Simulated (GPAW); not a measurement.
# NaF: electron bands

Villiaumite (NaF), cubic, space group Fm3̄m (No. 225), with a = 4.620 Å. These bands were computed with PBE in GPAW (a plane-wave cutoff of 600 eV). Dots are the computed points. Zero is the top of the valence band.

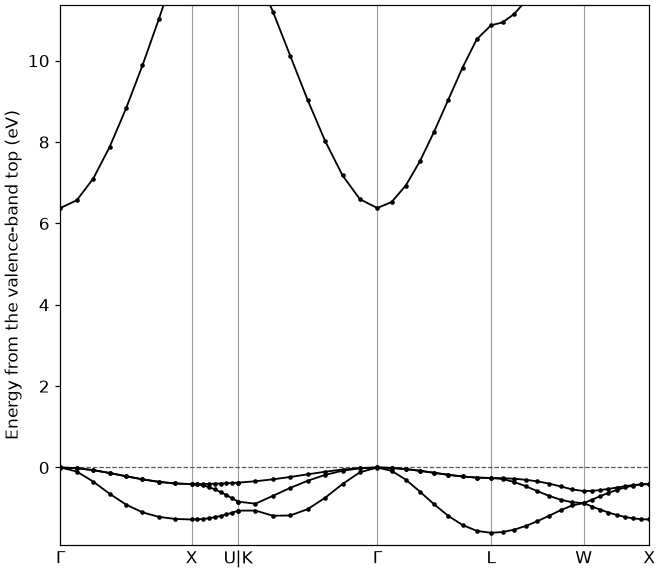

Both band edges lie at Γ on this path. The gap is 6.38 eV and direct on this path, to within 0.01 eV. The top valence bands (3 of them) reach down to −1.6 eV. Gaps from PBE tend to fall short of measured ones, often by a third or more.

| point | highest filled (eV) | lowest empty (eV) | difference (eV) |
| --- | --- | --- | --- |
| Γ | 0.00 | 6.38 | 6.38 |
| X | −0.41 | 13.28 | 13.69 |
| U | −0.37 | 12.93 | 13.30 |
| K | −0.37 | 12.93 | 13.30 |
| L | −0.26 | 10.87 | 11.13 |
| W | −0.58 | 13.33 | 13.91 |

Some of these levels lie outside the frame of the plot.

Wall times in the study that this comes from, which may hold more runs than are used here (GPAW, PBE, NaF, 2 atoms, cutoff 600 eV), all on 4 MPI ranks of Intel Xeon Platinum 8259CL at 2.50GHz (Skylake/Cascade Lake), shared host:

| run | k-mesh | wall time |
| --- | --- | --- |
| SCF | 8×8×8 | 7 s |
| bands | – | 6.6 s |

Each time is that of one step. Some steps read the files of earlier runs, which need not all be listed here.
